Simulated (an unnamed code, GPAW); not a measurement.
# Accuracy in the optics of TiSeS (model structure)

How far do the settings move the optical read-outs of TiSeS (model structure)? The structure is a model built here, which may or may not match a known phase. The cell is first relaxed with the unnamed code.

Program: GPAW 26.7.0. Level of theory: DFT, revPBE, plane-wave PAW (GPAW data sets), scalar-relativistic, RPA, optical limit. Results are calculated unless marked as measured.

## Step 1: Set-up

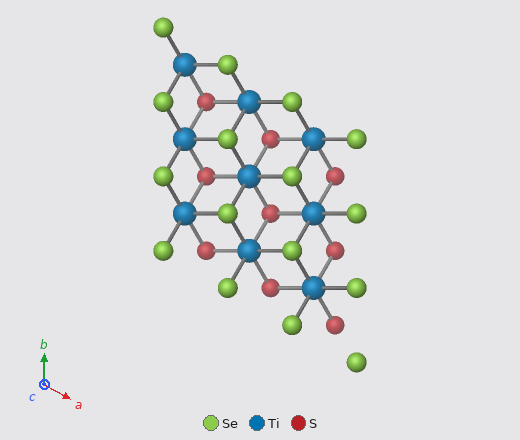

The cell as given, from above (selenium green, titanium blue, sulfur red). 3×3×1 cells are drawn. Bonds to atoms that aren't drawn are left out. Some periodic images of atoms are drawn too.

The cell holds 3 atoms: 1 Se, 1 Ti and 1 S. Cell: a = 3.955 Å, b = 3.955 Å, c = 30.186 Å, α = 90.0°, β = 90.0°, γ = 120.0°. All Sn replaced by Ti in a single layer of SnSeS. Vacuum lies along c. The height across the vacuum is the one that the program set for its solve, not the one typed.

Coordinates:

```cif
data_structure
_symmetry_space_group_name_H-M 'P 1'
_symmetry_Int_Tables_number 1
_cell_length_a 3.9554
_cell_length_b 3.9554
_cell_length_c 30.1856
_cell_angle_alpha 90.000
_cell_angle_beta 90.000
_cell_angle_gamma 120.000
_cell_volume 409.00
loop_
_atom_site_label
_atom_site_type_symbol
_atom_site_fract_x
_atom_site_fract_y
_atom_site_fract_z
_atom_site_occupancy
Se1 Se 0.00000 0.00000 0.36819 1
Ti2 Ti 0.33333 0.66667 0.31276 1
S3 S 0.66667 0.33333 0.26242 1
```

## Step 2: Relaxation

The structure was built or cut out here, so it is relaxed before any spectrum is computed.

This step: DFT, revPBE, plane-wave PAW, default files, scalar-relativistic, relaxation (unnamed code).

input.yaml

```yaml
crystal:
  lattice:
    - [3.9554440016, 5.8e-09, 0.0]
    - [-1.9777220058, 3.4255149857, 0.0]
    - [0.0, 0.0, 19.0352208]
  atoms:
    - { symbol: Se, position: [0.0, 0.0, 0.58386608] }
    - { symbol: Ti, position: [0.3333333333, 0.6666666667, 0.49596663] }
    - { symbol: S, position: [0.6666666667, 0.3333333333, 0.41613392] }
  periodic: [true, true, false]
kpoints:
  mp_grid: { grid: [7, 7, 1] }
scf:
  occupations: { method: fermi_dirac, width: 0.05 }
hamiltonian:
  xc: revpbe
output:
  forces: true
  stress: true
relax:
  f_tol: 0.02
  max_steps: 50
  cell: {}
```

Launch:

```bash
dft run input.yaml --threads 1 --pin off --max-ram 4096MiB --backend cpu --events-out ev --progress --plain --runs-dir out
```

Numbers of over 12 decimals in the logs are rounded to 6 here.

Log:

```text
[...]
F+E_penalty+E_count = -8884.41893858 eV   max|allowed force component| = 1.662e-3 eV/Å   (the final SCF, on the basis selected at the relaxed cell)
  cell:  # Å, volume = 320.1708 Å³
    - [3.499656, 5.119941188014623e-9, 0]
    - [-1.749828, 3.030791, 0]
    - [0, 0, 30.185637]
  atoms:
    - { symbol: Se, position: [2.3024130706842956e-18, 4.6048261320338595e-19, 0.365365] }
    - { symbol: Ti, position: [0.333333, 0.666667, 0.311249] }
    - { symbol: S, position: [0.666667, 0.333333, 0.266750] }
[key lines of the parts left out:]
SCF converged after 8 iterations
Free energy (F): -8884.418939 eV
Fermi energy:    -5.354185 eV
P = ½ c Tr σ = -0.0037 N/m
```

It took 54 s on 1 thread of Arm Neoverse V1, shared host; peak memory 0.51 GiB.

With the open boundary the program solves in a cell lengthened to 30.2 Å along the normal; volumes below are of that cell.

Relaxation path:

```
step  energy less that of the first step (eV)  largest force component (eV/Å)  volume (Å³)
   1                                   0.0000                          2.1848       409.00
   2                                  -0.7014                          0.9426       398.25
   3                                  -1.1309                          0.7988       359.90
   4                                  -1.2876                          0.6347       335.53
   5                                  -1.3340                          0.2378       316.77
   6                                  -1.3386                          0.0407       321.16
   7                                  -1.3389                          0.0010       320.17
  8*                                  -1.3374                          0.0017       320.17
```

Relaxation steps marked * repeat the geometry before them on a plane-wave basis chosen anew for their cell, so energy and pressure can jump there.

The run keeps the 6 symmetry operations that it works with, so distortions that break them were not tested.

```
cell as run  before  after   change
      a (Å)   3.955  3.500  -11.5 %
      b (Å)   3.955  3.500  -11.5 %
```

The atoms that moved most (Å, along periodic axes as changes of fractional coordinates times the final cell, across vacuum about the mean position):

```
atom     dx     dy      dz  length
  S3  0.000  0.000   0.131   0.131
 Se1  0.000  0.000  -0.085   0.085
 Ti2  0.000  0.000  -0.046   0.046
```

Final coordinates:

```cif
data_structure
_symmetry_space_group_name_H-M 'P 1'
_symmetry_Int_Tables_number 1
_cell_length_a 3.4997
_cell_length_b 3.4997
_cell_length_c 30.1856
_cell_angle_alpha 90.000
_cell_angle_beta 90.000
_cell_angle_gamma 120.000
_cell_volume 320.17
loop_
_atom_site_label
_atom_site_type_symbol
_atom_site_fract_x
_atom_site_fract_y
_atom_site_fract_z
_atom_site_occupancy
Se1 Se 0.00000 0.00000 0.36536 1
Ti2 Ti 0.33333 0.66667 0.31125 1
S3 S 0.66667 0.33333 0.26675 1
```

The relaxation ends with a largest force component of 0.0017 eV/Å.

## Step 3: Ground state

The self-consistent density comes first; it also tells whether there is a gap, which decides the occupations and the need for a Drude term.

This step: DFT, revPBE, plane-wave PAW (GPAW data sets), scalar-relativistic, ground state (GPAW 26.7.0).

The cell differs from the one that the last finished run ended in (c 30.186 → 19.035 Å).

gs.py

```python
from ase import Atoms
from ase.dft.bandgap import bandgap
from gpaw import GPAW, PW, FermiDirac

atoms = Atoms(['Se', 'Ti', 'S'],
              cell=[[3.499656298893, 0.000000005119, 0.000000000000],
                    [-1.749828153880, 3.030791256796, 0.000000000000],
                    [0.000000000000, 0.000000000000, 19.035220800000]],
              scaled_positions=[[0.000000000000, 0.000000000000, 0.578190454600],
                                [0.333333333333, 0.666666666667, 0.492374933200],
                                [0.666666666667, 0.333333333333, 0.421809545400]],
              pbc=[True, True, False])
atoms.calc = GPAW(mode=PW(500), xc='revPBE', kpts={'size': (7, 7, 1), 'gamma': True},
                  occupations=FermiDirac(0.05), maxiter=150, txt='gs.txt')
print('energy (eV)', atoms.get_potential_energy())
print('Fermi level (eV)', atoms.calc.get_fermi_level())
print('valence electrons', atoms.calc.get_number_of_electrons())
print('gap (eV)', bandgap(atoms.calc, output=None)[0])
print('direct gap (eV)', bandgap(atoms.calc, direct=True, output=None)[0])
atoms.calc.write('gs.gpw')
```

Launch:

```bash
OMP_NUM_THREADS=1 python gs.py
```

Log:

```text
__  _  _
 | _ |_)|_||  |
 |__||  | ||/\| - 26.7.0

Versions:
  Python: 3.12.14
  ASE:    3.29.0
  Numpy:  2.5.5
  Scipy:  1.18.1
  Libxc:  7.0.0

Input parameters:
  mode=PW(ecut=500.0),
  kpts=MonkhorstPack(size=(7, 7, 1), gamma=True),
  maxiter=150,
  occupations=Occupations(name='fermi-dirac', width=0.05, fixmagmom=False),
  xc=XC(name='revPBE')

Diagonalizing LCAO Hamiltonian
Converting LCAO to pw mode

       Se
[...]
|          0 |       -59.725 |     2.000 |
|        ... |               |           |
|          2 |       -35.878 |     2.000 |
|          3 |       -35.878 |     2.000 |
[...]
|         17 |         2.822 |     0.000 |
|         18 |         3.225 |     0.000 |

No gap
No difference between direct/indirect transitions
vacuum-level: 3.534  # V

--- standard output ---
energy (eV) -17.022001
Fermi level (eV) -1.820837
valence electrons 24.0
gap (eV) 0.0
direct gap (eV) 0.0
[key lines of the parts left out:]
Converged in 14 steps
Free energy:     -17.026345
dipole moment: (-7.172664, -10.719219, 0.007485)  # |e|*Ang
```

Read-outs, printed or worked out from the files:

* energy: -17.02 eV
* Fermi energy: -1.821 eV
* electrons: 24

There are states at the Fermi level within the smearing, so the occupations stay smeared and the carriers get a Drude term.

## Step 4: Bands for the response

At the fixed density, many empty bands are solved on the mesh of the response, since the spectrum sums over them.

This step: DFT, revPBE, plane-wave PAW (GPAW data sets), scalar-relativistic, bands at fixed density (GPAW 26.7.0).

nscf.py

```python
from ase.dft.bandgap import bandgap
from gpaw import GPAW, FermiDirac

calc = GPAW('gs.gpw').fixed_density(kpts={'size': (30, 30, 1), 'gamma': True}, nbands=54, convergence={'bands': 48},
                                    occupations=FermiDirac(0.05), txt='nscf.txt')
print('gap (eV)', bandgap(calc, output=None)[0])
print('direct gap (eV)', bandgap(calc, direct=True, output=None)[0])
print('top band over the Fermi level (eV)', min(calc.get_eigenvalues(kpt=k)[47] for k in range(len(calc.get_ibz_k_points()))) - calc.get_fermi_level())
calc.write('full.gpw', mode='all')
```

Launch:

```bash
OMP_NUM_THREADS=1 python nscf.py
```

Log:

```text
Diagonalizing LCAO Hamiltonian
Converting LCAO to pw mode
convergence criteria:
- Maximum integral of absolute [eigenst]ate change: 4e-08 eV^2 / valence electron
maximum number of iterations: 150

SCF iterations
|iter     |      energy | eigst |  dens |
|iter:   1||             | +3.49 |       |
|iter:   2||             | +2.09 |       |
|iter:   3||             | +1.18 |       |
[...]
|iter:  16||             | -7.00 |       |
|iter:  17||             | -7.35 |       |
|iter:  18||             | -7.76c|       |
SCF steps: 18
  __  _  _
 | _ |_)|_||  |
 |__||  | ||/\| - 26.7.0

Versions:
  Python: 3.12.14
  ASE:    3.29.0
  Numpy:  2.5.5
  Scipy:  1.18.1
  Libxc:  7.0.0

Input parameters:
  mode=PW(ecut=500.0),
  convergence={'bands': 48},
  gpts=array([ 20,  20, 100]),
  kpts=MonkhorstPack(size=(30, 30, 1), gamma=True),
  maxiter=150,
  nbands=54,
  occupations=Occupations(name='fermi-dirac', width=0.05, fixmagmom=False),
  parallel={},
  xc=XC(name='revPBE')

--- standard output ---
gap (eV) 0.0
direct gap (eV) 0.0
top band over the Fermi level (eV) 17.259917
```

## Step 5: Dielectric function, RPA

Transitions between filled and empty bands, summed over the zone, give the optical response, so mesh, band count and broadening shape it.

The induced potential is part of this response.

This step: DFT, revPBE, plane-wave PAW (GPAW data sets), scalar-relativistic, RPA, optical limit (GPAW 26.7.0).

df.py

```python
from gpaw.response.df import DielectricFunction

df = DielectricFunction('full.gpw', frequencies={'type': 'nonlinear', 'domega0': 0.03, 'omega2': 8},
                        ecut=50,
                        eta=0.15,
                        nbands=48,
                        truncation='2D',
                        rate=0.1,
                        txt='df.txt')
for direction in ['x', 'z']:
    df.get_polarizability(xc='RPA', direction=direction, filename=f'df_{direction}.csv')
```

Launch:

```bash
OMP_NUM_THREADS=1 python df.py
```

Log:

```text
Using integrator: PointIntegrator
NonLinearFrequencyDescriptor(from 0.000 to 79.533 eV, 519 points)
Nonperiodic BCs:  [False False  True]
Using integrator: PointIntegrator
NonLinearFrequencyDescriptor(from 0.000 to 79.533 eV, 519 points)
Nonperiodic BCs:  [False False  True]
Using integrator: PointIntegrator

Calculating chi0 body with:
    Ground state adapter containing:
    Number of spins: 1
    Number of kpoints: 900
    Number of irreducible kpoints: 91
    Number of completely occupied states: 10
    Number of partially occupied states: 14

[...]
Integral kind: spectral function wings

Calculating drude chi0 with:
    Number of frequency points:519
    Plasma frequency decay rate: 0.1 eV

    Ground state adapter containing:
    Number of spins: 1
    Number of kpoints: 900
    Number of irreducible kpoints: 91
    Number of completely occupied states: 10
    Number of partially occupied states: 14

Symmetries of q_c:
    Direct symmetries (Uq -> q): 6
    Indirect symmetries (TUq -> q): 6
In total 12 allowed symmetries.

91 groups of equivalent kpoints. 89.888889% reduction.

Integral kind: intraband
Plasma frequency:
[[1.15-0.j 0.  -0.j 0.  +0.j]
 [0.  -0.j 1.15-0.j 0.  +0.j]
 [0.  +0.j 0.  +0.j 0.  -0.j]]
```

Numbers from this step:

- strongest absorbance peak: 4.374 eV
- peak absorbance: 11.07 %

The absorbance of the free sheet, E ∥ x has structure finer than the step of the table below, so its rows give means over 1 eV, whole bins alone (the curve runs from 0.305 to 15.0 eV). Peaks (eV: height): 1.4: 10.3, 4.4: 11.1, 10.1: 10.1.

The absorbance of the free sheet, E ∥ x by photon energy; means over each step:

```
photon energy (eV)  absorbance of the free sheet, E ∥ x (%)
                 1                                     5.88
                 2                                     5.14
                 3                                     6.14
                 4                                     10.5
                 5                                     9.19
                 6                                     5.58
                 7                                     4.34
                 8                                     5.79
                 9                                     8.54
                10                                     9.32
                11                                     7.67
                12                                     6.74
                13                                     6.18
                14                                     6.09
```

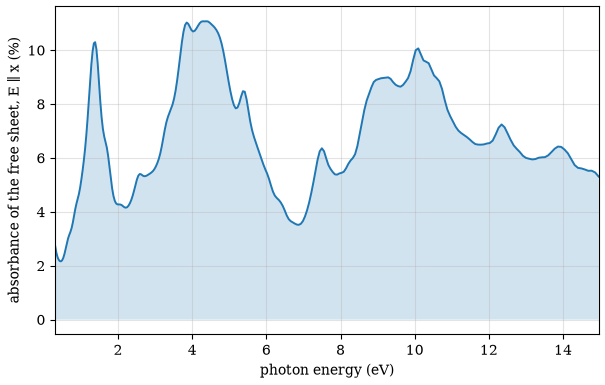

Absorbance of the free sheet, E ∥ x against photon energy.

## Step 6: Carrier damping, 0.01 eV

The Drude term's damping is changed.

df.py: that of step 5 with these lines changed.

```diff
@@ -7,5 +7,5 @@
                         truncation='2D',
-                        rate=0.1,
+                        rate=0.01,
                         txt='df.txt')
-for direction in ['x', 'z']:
+for direction in ['x']:
     df.get_polarizability(xc='RPA', direction=direction, filename=f'df_{direction}.csv')
```

Launch:

```bash
OMP_NUM_THREADS=1 python df.py
```

Log:

```text
Using integrator: PointIntegrator
NonLinearFrequencyDescriptor(from 0.000 to 79.533 eV, 519 points)
Nonperiodic BCs:  [False False  True]
Using integrator: PointIntegrator
NonLinearFrequencyDescriptor(from 0.000 to 79.533 eV, 519 points)
Nonperiodic BCs:  [False False  True]
Using integrator: PointIntegrator

Calculating chi0 body with:
    Ground state adapter containing:
    Number of spins: 1
    Number of kpoints: 900
    Number of irreducible kpoints: 91
    Number of completely occupied states: 10
    Number of partially occupied states: 14

[...]
Integral kind: spectral function wings

Calculating drude chi0 with:
    Number of frequency points:519
    Plasma frequency decay rate: 0.01 eV

    Ground state adapter containing:
    Number of spins: 1
    Number of kpoints: 900
    Number of irreducible kpoints: 91
    Number of completely occupied states: 10
    Number of partially occupied states: 14

Symmetries of q_c:
    Direct symmetries (Uq -> q): 6
    Indirect symmetries (TUq -> q): 6
In total 12 allowed symmetries.

91 groups of equivalent kpoints. 89.888889% reduction.

Integral kind: intraband
Plasma frequency:
[[1.15-0.j 0.  -0.j 0.  +0.j]
 [0.  -0.j 1.15-0.j 0.  +0.j]
 [0.  +0.j 0.  +0.j 0.  -0.j]]
```

Numbers from this step:

```
peak absorbance : 11.06 %
```

The absorbance of the free sheet has structure finer than the step of the table below, so its rows give means over 1 eV, whole bins alone (the curve runs from 0.305 to 15.0 eV). Peaks (eV: height): base run 1.4: 10.3, 4.4: 11.1, 10.1: 10.1; carrier damping, 0.01 eV 1.4: 10.2, 4.4: 11.1, 10.1: 10.1.

The runs together. The absorbance of the free sheet by photon energy; means over each step:

```
photon energy (eV)  base run (%)  carrier damping, 0.01 eV (%)
                 1          5.88                          5.60
                 2          5.14                          5.08
                 3          6.14                          6.12
                 4          10.5                          10.5
                 5          9.19                          9.18
                 6          5.58                          5.57
                 7          4.34                          4.34
                 8          5.79                          5.79
                 9          8.54                          8.54
                10          9.32                          9.32
                11          7.67                          7.67
                12          6.74                          6.73
                13          6.18                          6.18
                14          6.09                          6.09
```

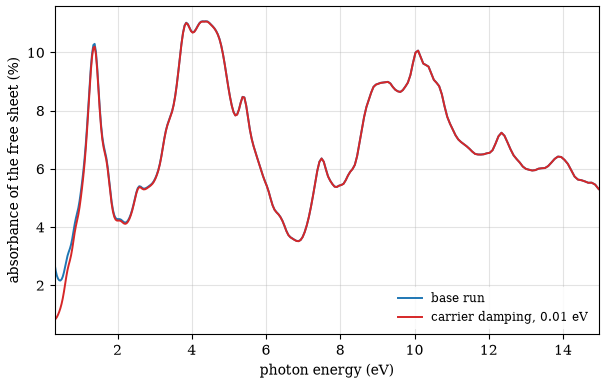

Absorbance of the free sheet against photon energy.

The strongest peak stays at 4.37 eV.

## Step 7: Another setting tried

In this try the input is made faulty on purpose, to show what that does.

df.py: that of step 6 with these lines changed.

```diff
@@ -4,6 +4,6 @@
                         ecut=50,
-                        eta=0.15,
+                        eta=2.0,
                         nbands=48,
                         truncation='2D',
-                        rate=0.01,
+                        rate=0.1,
                         txt='df.txt')
```

Launch:

```bash
OMP_NUM_THREADS=1 python df.py
```

Log:

```text
Using integrator: PointIntegrator
NonLinearFrequencyDescriptor(from 0.000 to 79.533 eV, 519 points)
Nonperiodic BCs:  [False False  True]
Using integrator: PointIntegrator
NonLinearFrequencyDescriptor(from 0.000 to 79.533 eV, 519 points)
Nonperiodic BCs:  [False False  True]
Using integrator: PointIntegrator

Calculating chi0 body with:
    Ground state adapter containing:
    Number of spins: 1
    Number of kpoints: 900
    Number of irreducible kpoints: 91
    Number of completely occupied states: 10
    Number of partially occupied states: 14

    Linear response parametrization:
    q_c: [0.0, 0.0, 0.0]
    Number of frequency points: 519
    Planewave cutoff: 50.0
    Number of bands: 48
    Number of planewaves: 153
    Broadening (eta): 2.0

Integrating chi0 body.

Symmetries of q_c:
    Direct symmetries (Uq -> q): 6
    Indirect symmetries (TUq -> q): 6
In total 12 allowed symmetries.

91 groups of equivalent kpoints. 89.888889% reduction.

Integral kind: spectral function

Calculating chi0 optical extensions with:
    Ground state adapter containing:
    Number of spins: 1
    Number of kpoints: 900
    Number of irreducible kpoints: 91
    Number of completely occupied states: 10
    Number of partially occupied states: 14

    Linear response parametrization:
    Number of frequency points: 519
    Planewave cutoff: 50.0
    Number of bands: 48
    Number of planewaves: 153
    Broadening (eta): 2.0
Integrating chi0 head and wings.

Symmetries of q_c:
    Direct symmetries (Uq -> q): 6
    Indirect symmetries (TUq -> q): 6
In total 12 allowed symmetries.

91 groups of equivalent kpoints. 89.888889% reduction.

Integral kind: spectral function wings

Calculating drude chi0 with:
    Number of frequency points:519
    Plasma frequency decay rate: 0.1 eV

    Ground state adapter containing:
    Number of spins: 1
    Number of kpoints: 900
    Number of irreducible kpoints: 91
    Number of completely occupied states: 10
    Number of partially occupied states: 14

Symmetries of q_c:
    Direct symmetries (Uq -> q): 6
    Indirect symmetries (TUq -> q): 6
In total 12 allowed symmetries.

91 groups of equivalent kpoints. 89.888889% reduction.

Integral kind: intraband
Plasma frequency:
[[1.15-0.j 0.  -0.j 0.  +0.j]
 [0.  -0.j 1.15-0.j 0.  +0.j]
 [0.  +0.j 0.  +0.j 0.  -0.j]]
```

The run finished. A setting was moved off its sound value on purpose, so it serves as a test and not as the result.

The fault put into the input: a broadening of electronvolts.

The cure is to go back to the base run's input.

The strongest peak, at 4.37 eV before, now lies at 10.2 eV. The lines are 2 eV wide here and 0.15 eV there, which moves peaks by itself.

The absorbance of the free sheet has structure finer than the step of the table below, so its rows give means over 1 eV, whole bins alone (the curve runs from 0.305 to 15.0 eV). Peaks (eV: height): sound run 1.4: 10.3, 4.4: 11.1, 10.1: 10.1; this run 10.2: 6.99.

The runs together. Absorbance of the free sheet against photon energy; means over each step:

```
photon energy (eV)  sound run (%)  this run (%)
                 1           5.88          1.38
                 2           5.14          2.93
                 3           6.14          4.47
                 4           10.5          5.70
                 5           9.19          6.27
                 6           5.58          6.21
                 7           4.34          6.09
                 8           5.79          6.30
                 9           8.54          6.71
                10           9.32          6.96
                11           7.67          6.87
                12           6.74          6.57
                13           6.18          6.22
                14           6.09          5.85
```

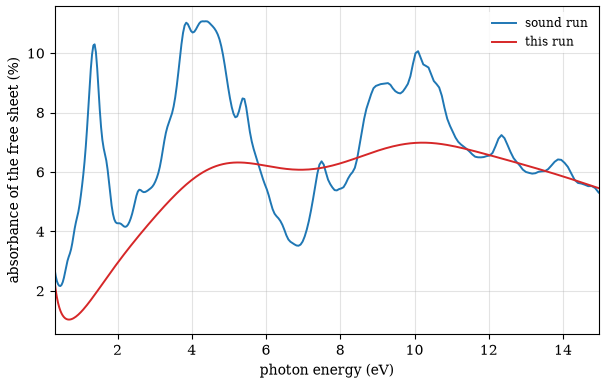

Absorbance of the free sheet against photon energy.

[end of part 1 of 2]

[Machine, clock and banner lines and Python warnings are left out of the logs.]

[Logs are printed without paths, hosts, clocks, repeated set-up lines and the standing remarks that a program may print on its own settings, such as how far it seeks lower states.]

[Hosts, paths, dates, database ids (printed as entryN), source tags and the programs' standing remarks are cut or masked in the printed files.]
